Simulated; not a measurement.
**C3HN (cyanoacetylene): RPBEx+PBEsolc/6-31G(d) (Cartesian functions)**

Aim: the vertical ionisation energy of C3HN (cyanoacetylene) at RPBEx+PBEsolc/6-31G* (Cartesian functions), from 2 runs. 

The calculation is run with an electronic-structure code.

6 further runs of the same task are left out: 1 that didn't finish, 5 set aside as unsound or not needed.

**Experimental background.**

NIST CCCBDB quotes, for the gas: dipole moment 3.72 D.

How close the calculation comes is told below.

**1. The molecule**

C3HN has 5 atoms, charge 0, and is taken as a singlet. As SMILES, `C#CC#N`. The coordinates come from a PBE0-D4/def2-TZVP relaxation.

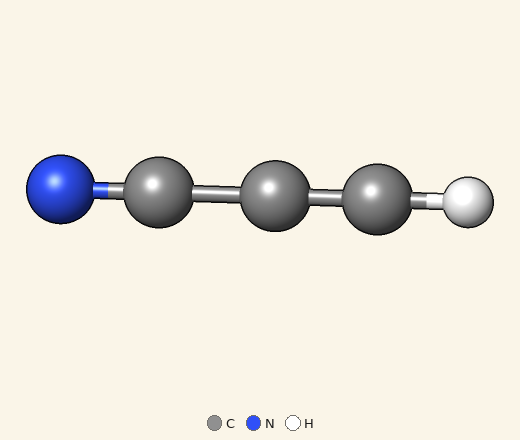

The structure, seen from a chosen angle (carbon grey, nitrogen blue, hydrogen white).

**2. Energy and forces at RPBEx+PBEsolc/6-31G(d) (Cartesian functions)**

File molecule.yaml:

```yaml
crystal:
  periodic: [false, false, false]
  atoms:
    - {symbol: C, position_ang: [-0.137800, 1.253000, 0.148800]}
    - {symbol: C, position_ang: [-0.000300, 0.068900, 0.002100]}
    - {symbol: C, position_ang: [0.157500, -1.280600, -0.165000]}
    - {symbol: N, position_ang: [0.291100, -2.418400, -0.305600]}
    - {symbol: H, position_ang: [-0.260600, 2.303500, 0.278300]}
basis:
  gaussian: {orbitals: "6-31G*"}
hamiltonian:
  xc:
    text: |
      exchange = rpbe_x
      correlation = pbesol_c
  pseudopotentials: {relativity: none}
output: {forces: true, orbitals: {seedname: orbitals}}
```

Run with:

```bash
$ dft run molecule.yaml --threads 1 --pin off --max-ram 2610MiB --events-out events.jsonl --progress --plain --runs-dir runs
```

What it wrote:

```text
Warning: RAYON_NUM_THREADS=1 ignored (pool sized by the plan → 1); use --threads N
Functional definition: unnamed
  exchange = rpbe_x
  correlation = pbesol_c
701 factors; their error is unknown
mean field evaluation 1: about -4613.1010 eV, gradient 4.8e1 eV
mean field evaluation 2: about -4601.2831 eV, gradient 8.2e1 eV
mean field evaluation 4: about -4618.2451 eV, gradient 8.5e0 eV
mean field evaluation 8: about -4618.4056 eV, gradient 7.2e-2 eV
mean field -4618.37013615 eV, -169.7219720596 hartree, gradient 2.6e-5 eV, S^2 0.000000; 0 other end points of the search recorded, 0 dependent functions left out
the calculation of the forces begins
reference -4618.37015573 eV, -169.7219727795 hartree; 13, 13 occupied and 49, 49 virtual orbitals, 701 factors
Total energy: -4618.37015573 eV, -169.7219727795 hartree
Atom 0 at    -0.137800     1.253000     0.148800 Å, force    -0.236478     2.018841     0.249094 eV/Å
Atom 1 at    -0.000300     0.068900     0.002100 Å, force     0.221671    -1.895353    -0.235092 eV/Å
Atom 2 at     0.157500    -1.280600    -0.165000 Å, force    -0.336495     2.871681     0.356087 eV/Å
Atom 3 at     0.291100    -2.418400    -0.305600 Å, force     0.390623    -3.336202    -0.412893 eV/Å
Atom 4 at    -0.260600     2.303500     0.278300 Å, force    -0.039322     0.341033     0.042803 eV/Å
Dipole moment:    -0.088425     0.755173     0.093309 e Å
```

Wall time 0.69 s (1 thread of Intel Xeon 6975P-C (Granite Rapids), shared host); peak memory 0.098 GiB.

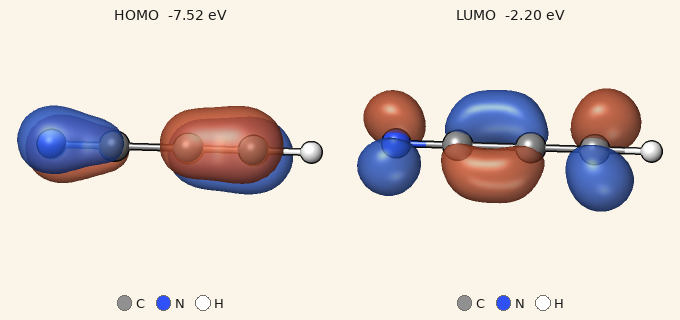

Frontier orbitals of this run, surfaces at ±0.2 Å^-3/2.

**3. The doublet cation at the same level**

Edit molecule.yaml of step 2 so:

```diff
@@ -10,2 +10,5 @@
   gaussian: {orbitals: "6-31G*"}
+output: {forces: true, orbitals: {seedname: orbitals}}
+magnetization: {spin_polarized: true, initial_magnetization: 1}
+total_charge: 1
 hamiltonian:
@@ -16,2 +19 @@
   pseudopotentials: {relativity: none}
-output: {forces: true, orbitals: {seedname: orbitals}}
```

Run with:

```bash
$ dft run molecule.yaml --threads 1 --pin off --max-ram 2610MiB --events-out events.jsonl --progress --plain --runs-dir runs
```

What it wrote, cut to the lines that bear on the results:

```text
Warning: RAYON_NUM_THREADS=1 ignored (pool sized by the plan → 1); use --threads N
[... 1 set-up line as earlier in the session ...]
[...]
701 factors; their error is unknown
[...]
mean field -4607.18296155 eV, -169.3108509760 hartree, gradient 5.4e-9 eV, S^2 0.755992; 6 other end points of the search recorded, 0 dependent functions left out
[...]
reference -4607.18297882 eV, -169.3108516109 hartree; 13, 12 occupied and 49, 50 virtual orbitals, 701 factors
Total energy: -4607.18297882 eV, -169.3108516109 hartree
Atom 0 at    -0.137800     1.253000     0.148800 Å, force    -0.516563     4.420598     0.546591 eV/Å
Atom 1 at    -0.000300     0.068900     0.002100 Å, force     0.688339    -5.893730    -0.730104 eV/Å
Atom 2 at     0.157500    -1.280600    -0.165000 Å, force    -0.734523     6.255673     0.774356 eV/Å
Atom 3 at     0.291100    -2.418400    -0.305600 Å, force     0.656332    -5.594074    -0.691818 eV/Å
Atom 4 at    -0.260600     2.303500     0.278300 Å, force    -0.093584     0.811533     0.100975 eV/Å
Dipole moment:    -0.113768     0.972563     0.120233 e Å
```

Wall time 17 s (1 thread of Intel Xeon 6975P-C (Granite Rapids), shared host); peak memory 0.21 GiB.

**4. Summary of results**

Level: RPBEx+PBEsolc/6-31G* (Cartesian functions).

| quantity | value |
| --- | --- |
| singlet C3HN: total energy | -169.72197 Eh |
| singlet C3HN: dipole moment | 3.68 D |
| singlet C3HN: HOMO energy | -7.52 eV |
| singlet C3HN: LUMO energy | -2.20 eV |
| singlet C3HN: HOMO–LUMO gap | 5.32 eV |
| singlet C3HN: largest force on an atom | 3.384 eV/Å |
| doublet cation: total energy | -169.31085 Eh |
| doublet cation: HOMO energy (highest over α and β) | -15.16 eV |
| doublet cation: LUMO energy (lowest over α and β) | -14.84 eV |
| doublet cation: ⟨S²⟩ | 0.756 |
| doublet cation: largest force on an atom | 6.346 eV/Å |
| vertical ionisation energy (to the doublet cation) | 11.187 eV |

In words: Removing an electron at fixed nuclei costs 11.19 eV (1079 kJ/mol). The largest force (singlet C3HN) is 3.38 eV/Å: the shape isn't a stationary point for this species at this level. −ε(HOMO) before ionisation, 7.52 eV, is 3.67 eV below this ionisation energy. At RPBEx+PBEsolc/6-31G*: The measured dipole moment is 3.72 D (NIST CCCBDB); the computed value is 0.04 D (1.1 %) too low. Mulliken charges (doublet cation) run from -0.28 on N4 to +0.88 on C2.
